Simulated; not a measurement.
**Run report: ScCl, single-point calculation**

System: ScCl (4 atoms in the cell).
Method: DFT r2SCAN, scalar-relativistic, plane waves, PAW, no spin polarisation.

The structure derives from an entry of the Crystallography Open Database. It belongs to a series of runs on one base structure; here: states of the whole zone by energy, transport at constant relaxation time.

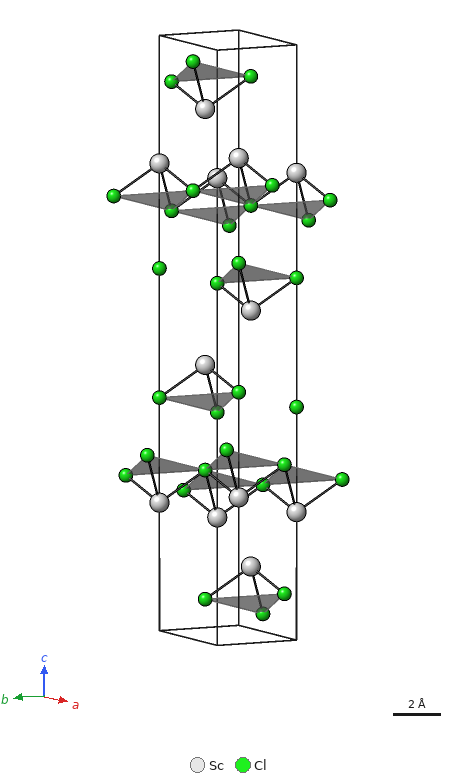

The structure as given in the input (polyhedral view of the cell 3 times as large as that of the calculation, set on its symmetry axes, seen at an oblique angle; polyhedra are completed across the faces of the cell). An atom can appear more than once, as a periodic image.

## Input file
```yaml
crystal:
  lattice:
    - [1.7507752595, 1.0108105674, 8.758743279]
    - [-1.7507752595, 1.0108105674, 8.758743279]
    - [0.0, -2.0216211348, 8.758743279]
  atoms:
    - { symbol: Sc, position: [0.2150255981, 0.2150255981, 0.2150255981] }
    - { symbol: Sc, position: [0.7849744019, 0.7849744019, 0.7849744019] }
    - { symbol: Cl, position: [0.3915393668, 0.3915393668, 0.3915393668] }
    - { symbol: Cl, position: [0.6084606332, 0.6084606332, 0.6084606332] }
basis:
  ecutwfc: 500
  ecutrho_ratio: 4
kpoints:
  mp_grid: { grid: [12, 12, 12] }
hamiltonian:
  xc: r2scan
scf:
  occupations: { method: gaussian, width: 0.05 }
output:
  forces: true
  stress: true
  eigenvalues: true
  states_by_energy: { minimum_broadening: 0.05 }
```

Run on 4 threads of Arm Neoverse V1, 24 GiB of memory available, shared host.

Launch command:
```bash
dft run input.yaml --threads 4 --pin off --max-ram 9216MiB --backend cpu --events-out ev --progress --plain --runs-dir out
```

## The program's output
```
basis.fft_grid_basis auto: the FFT boxes are laid along the combinations [[1, 0, -1], [0, 1, -1], [0, 0, 1]] of the cell's own vectors, 3.502, 3.502 and 8.989 Å long. The dense box has 27×27×72 points. Along the cell's own vectors, as sized, it would have 72×72×72, 7.11 times as many. Of the 12 symmetry operations that the crystal satisfies within crystal.symmetry.tolerance (time reversal apart; of a slab, those that keep its plane) the dense box along the cell's own vectors carries 12, and the one as laid loses 8 of those. basis.fft_grid_basis: typed keeps the cell's own vectors: state it where this run's energies or levels are differenced outside the engine with another run's, or held beside a run that keeps those vectors.
Engine: dft, aarch64-unknown-linux-gnu
Pseudopotentials: kind: paw
Pseudopotential: Sc, paw, valence charge 11, recommended cutoff 500 eV (meta_gga), Sc.paw
Pseudopotential: Cl, paw, valence charge 7, recommended cutoff 500 eV (meta_gga), Cl.paw
Functional definition: r2SCAN
  parameter k0 = 0.174
  parameter k1 = 0.065
  parameter a1 = 4.9479
  exchange = r2scan_x(k0 = k0, k1 = k1, a1 = a1)
  correlation = r2scan_c
Crystal: 4 atoms, lattice volume = 93.002 Å³
Basis set: ecut = 500 eV, 2359 PW (Γ), FFT grids on a1−a3, a2−a3, a3, exchange–correlation on 108×108×288 points (64 copies of the dense FFT grid, shifted against one another)
Bands: 22, of which v1, the nominal top of the filled ones, is band 18 counted from 1 (17 counted from 0)
Symmetry: 12 space group operations
Space group: R-3m (ITA 166), of the structure as read, at distance tolerance 4.5e-5 Å
k-points: 189 of 1728
Non-local potential: Sc, projectors of the file, l = 0: 3, l = 1: 2, l = 2: 3, l = 3: 1
Non-local potential: Cl, projectors of the file, l = 0: 2, l = 1: 2, l = 2: 2
PAW form: soft (Blöchl's): semilocal exchange-correlation on the pseudo side does not see the compensation charge
PAW frozen core: Sc, regenerated for the run's functional (the file was generated under x = pbe(κ = 0.804, μ = 0.2195149727645171), c = pbe(β = 0.06672455060314922))
PAW frozen core: Cl, regenerated for the run's functional (the file was generated under x = pbe(κ = 0.804, μ = 0.2195149727645171), c = pbe(β = 0.06672455060314922))
PAW one-centre angular grid: Sc, 590 points (default); XC on 160 Gauss nodes
PAW one-centre angular grid: Cl, 302 points (default); XC on 160 Gauss nodes
Initial density: superposition of atomic densities (neutral atoms: chi_scale 0, normalization atom), corrected by the library's trained network
Initial wavefunctions: pseudopotential atomic-orbital guess
Functional: x = r2scan, c = r2scan; τ floored in thin density (d = 2e-4 eV/Å³)
SCF iter   1: F=—  HF=-6454.690385 eV  |F-HF|=—  |Δ(HF+E_count)|=         —  Δρ=8.85e-3  dr2=6.99e-2  dr2_τ=1.96e-2  ethr=1.77e-3  ⟨swp⟩=4.7  Hψ=18848  notcnv=0
preconditioner: auto → LDOS  [metal: Δε(μ)=0.004 eV  Ē_g=6.161 eV  σ=0.050 eV  W_gap=0.04  n_scr=24 (ndim 8)  ℏωp=15.4 eV  f_vac=0.035  D(μ)=7.86/eV (n_scr^D=94)  β→1.0]
SCF iter   2: F=—  HF=-6454.752301 eV  |F-HF|=—  |Δ(HF+E_count)|=   6.19e-2  Δρ=3.52e-3  dr2=1.18e-2  dr2_τ=1.50e-3  ethr=1.94e-4  ⟨swp⟩=3.0  Hψ=10472  notcnv=0  defer=8
SCF iter   3: F=—  HF=-6454.751241 eV  |F-HF|=—  |Δ(HF+E_count)|=   1.06e-3  Δρ=1.07e-3  dr2=1.85e-3  dr2_τ=4.51e-5  ethr=3.28e-5  ⟨swp⟩=2.0  Hψ=8300  notcnv=0  defer=8
SCF iter   4: F=—  HF=-6454.751194 eV  |F-HF|=—  |Δ(HF+E_count)|=   4.64e-5  Δρ=3.58e-4  dr2=2.50e-4  dr2_τ=7.68e-6  ethr=5.14e-6  ⟨swp⟩=2.1  Hψ=6424  notcnv=0  defer=8
SCF iter   5: F=—  HF=-6454.751184 eV  |F-HF|=—  |Δ(HF+E_count)|=   1.09e-5  Δρ=2.05e-4  dr2=4.55e-5  dr2_τ=2.03e-6  ethr=6.95e-7  ⟨swp⟩=2.0  Hψ=7186  notcnv=0  defer=8
SCF iter   6: F=—  HF=-6454.751183 eV  |F-HF|=—  |Δ(HF+E_count)|=   7.41e-8  Δρ=4.98e-5  dr2=3.45e-6  dr2_τ=6.22e-8  ethr=1.26e-7  ⟨swp⟩=2.0  Hψ=7153  notcnv=0  defer=8
SCF iter   7: F=—  HF=-6454.751185 eV  |F-HF|=—  |Δ(HF+E_count)|=   1.65e-6  Δρ=1.57e-5  dr2=2.86e-7  dr2_τ=1.93e-8  ethr=9.58e-9  ⟨swp⟩=2.0  Hψ=6080  notcnv=0  defer=8
SCF iter   8: F=-6454.751185 eV  HF=-6454.751185 eV  |F-HF|=1.55e-8  |Δ(HF+E_count)|=   4.44e-8  Δρ=4.84e-6  dr2=2.01e-8  dr2_τ=1.06e-9  ethr=2.78e-10  ⟨swp⟩=5.3  Hψ=15879  notcnv=0
SCF 1 converged in 8 iterations: F = -6454.751185 eV  dr2 = 2.01e-8
  greatest PAW one-centre occupation: 0.998 electrons in one spin orbital (limit 2), on the Sc atom at site 1 (counted from 0), in its partial waves of l = 0
```

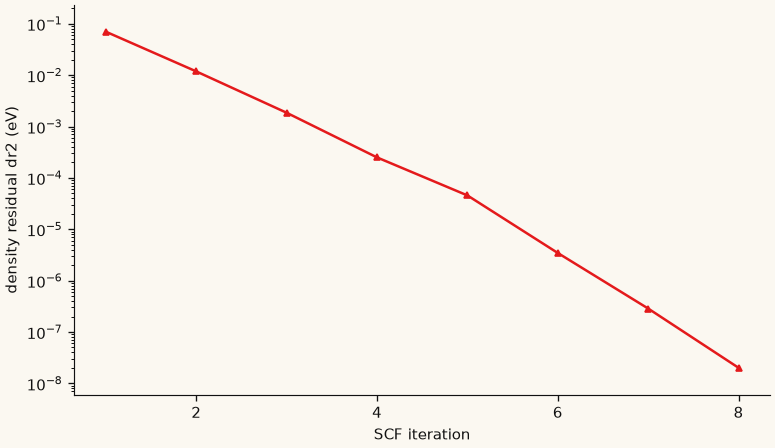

Convergence of the self-consistent field: density residual dr2 against the SCF iteration. The residual falls at every step.

```
NSCF: frozen V_eff on 8 k-points
SCF converged after 8 iterations
Free energy (F): -6454.751185 eV
Harris-Foulkes:  -6454.751185 eV  (|F-HF|=1.55e-8)
Internal energy: -6454.741241 eV  (E = F + TS)
E sigma→0 (E₀):  -6454.746213 eV
Entropy (-TS):   -0.009944 eV (-2.486 meV/atom)
Fermi energy:    7.641443 eV
--- Per-component energies (eV) ---
  E_band       = -427.959580
  E_kinetic    = 844.989359
  E_local      = -2530.446930  (includes V_loc(G=0)·N_el)
  E_nonlocal   = 218.659603
  E_hartree    = 896.523063
  E_xc         = -410.106533
  E_vxc        = -554.216983  (∫ρ·V_xc dr)
  E_paw        = -3260.488345  (= ΣΔE_a)
  E_vpaw       = -232.507773  (= ΣTr[D̂ρ^β])
  E_aug_tail   = 0.000081  (compensation charges beyond the density's cutoff)
  E_vtau       = 32.517847  (kinetic-family band-sum trace: ∫τ·v_τ [+ j·A + Jᵃ·Aᵃ] dr)
  E_ewald      = -2213.121742
  E_core_change = -0.749797  (= ΣΔE_core)
  E_smearing   = -0.009944  (= −TS)
  E_closure    = 0.000000  (closes the sum)
  Σ components = -6454.751185   (vs F -6454.751185, Δ=0.00e0)
--- Forces (eV/Å), atoms counted from 1 ---
  atom   1  Sc    -0.00000000    -0.00000000    -0.00184347
  atom   2  Sc    -0.00000000     0.00000000     0.00184347
  atom   3  Cl     0.00000000     0.00000000    -0.00232593
  atom   4  Cl     0.00000000    -0.00000000     0.00232593
  max |Σ_I F_I| component: 2.89e-19 eV/Å
--- Stress (GPa, compression-positive) ---
        0.995382       0.000000       0.000000
        0.000000       0.995382      -0.000000
        0.000000      -0.000000       0.993250
  P = ⅓ Tr σ = 0.9947 GPa (9.947 kbar)
--- Band table (eV; the first three rows and the last of 189) ---
  k-point 0: bands = ["-44.3046", "-44.2735", "-22.0305", "-21.8727", "-21.8727", "-21.8477", "-21.8374", "-21.8374", "-10.4594", "-10.2478", "0.8343", "2.0617", "3.0979", "3.0979", "3.1995", "3.1995", "5.3066", "8.0392", "9.2125", "9.2125", "9.4081", "9.6741"]
  k-point 1: bands = ["-44.3030", "-44.2728", "-22.0255", "-21.8943", "-21.8762", "-21.8498", "-21.8392", "-21.8374", "-10.4261", "-10.2213", "0.9042", "2.0936", "2.9066", "2.9692", "3.0591", "3.1707", "5.4324", "7.9628", "9.0416", "9.2175", "9.4468", "9.7315"]
  k-point 2: bands = ["-44.2985", "-44.2710", "-22.0125", "-21.9345", "-21.8856", "-21.8818", "-21.8443", "-21.8292", "-10.3334", "-10.1481", "1.0934", "2.1585", "2.4138", "2.4781", "2.9586", "3.0890", "5.6907", "7.7991", "8.6745", "9.2762", "9.4286", "9.8387"]
  k-point 188: bands = ["-44.3046", "-44.2735", "-22.0303", "-21.8727", "-21.8727", "-21.8478", "-21.8374", "-21.8374", "-10.4456", "-10.2627", "1.0716", "1.6766", "3.1219", "3.1219", "3.1746", "3.1746", "5.7092", "7.7396", "9.1881", "9.1881", "9.4145", "9.7125"]
```

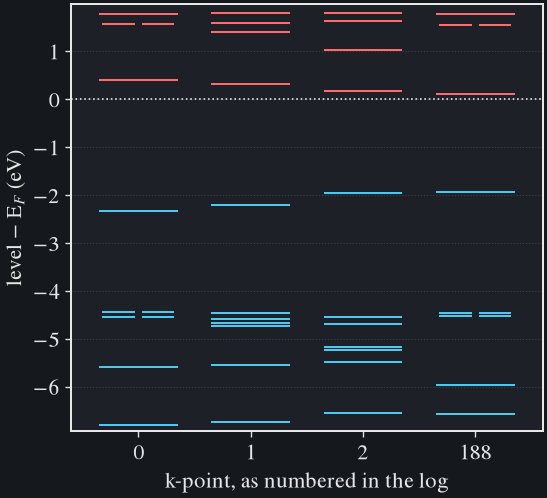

Kohn–Sham levels near the Fermi level (dotted) at the few k-points that the log prints; levels within 0.02 eV of each other stand side by side. The system is metallic on the full mesh.

## Results in brief

| quantity | value |
| --- | --- |
| outcome | converged |
| space group (tolerance 0.01 Å) | R-3m (166) |
| electrons treated | 36 |
| free energy | −6454.7512 eV |
| Fermi energy | 7.641 eV |
| gap on the k-point mesh | none (metallic) |
| pressure | 0.99 GPa |
| largest force (length of the vector) | 0.002 eV/Å |
| wall time | 6.3 min (CPU time 23 min) |
| peak memory | 1.5 GiB |
